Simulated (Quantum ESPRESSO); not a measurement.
# Magnetism of CaMn₂P₂ against volume

CaMn₂P₂ (space group P3̄m1, No. 164), with a = 3.795 Å and c = 6.782 Å. Three magnetic states were followed over a range of volumes, computed with PBE in Quantum ESPRESSO (a plane-wave cutoff of 544 eV and 8 × 8 × 4 k-points); the cell was scaled and nothing relaxed.

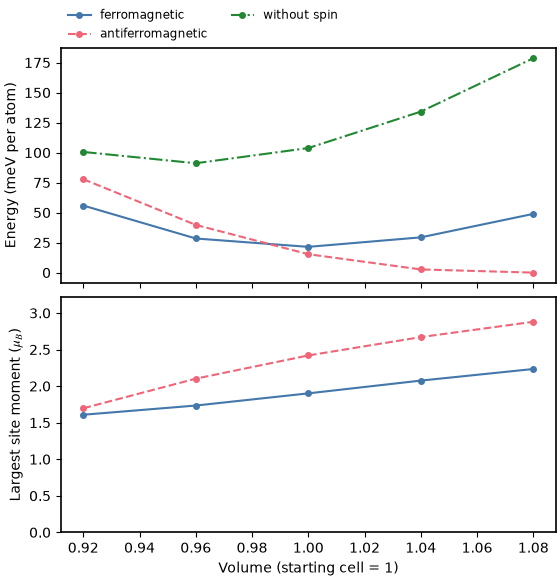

In the antiferromagnetic state all 3 magnetic neighbours at 2.70 Å are antiparallel. The lowest state changes with volume, from ferromagnetic in small cells to antiferromagnetic in large ones; the curves cross between 0.96 and 1.00. In the antiferromagnetic state the largest moment grows from 1.70 to 2.88 μB as the cell expands from 0.92 to 1.08. The measured Néel temperature is about 70 K (arXiv:2105.02394), though the pattern of that order isn't compared here. The cell is a computed one from the Materials Project, not a measured one.

Wall times in the study that this comes from, which may hold more runs than are used here (Quantum ESPRESSO's pw.x, SCF, CaMn2P2, 5 atoms, k-mesh 8×8×4, cutoff 544.2 eV), all on 2 MPI ranks of Intel Xeon Platinum 8488C (Sapphire Rapids), shared host:

| level | runs | wall time |
| --- | --- | --- |
| PBE, spin-polarised | 10 | 70 s to 1.8 min each |
| PBE | 5 | 32 to 45 s each |

[This study's Quantum ESPRESSO runs used version 7.5.]
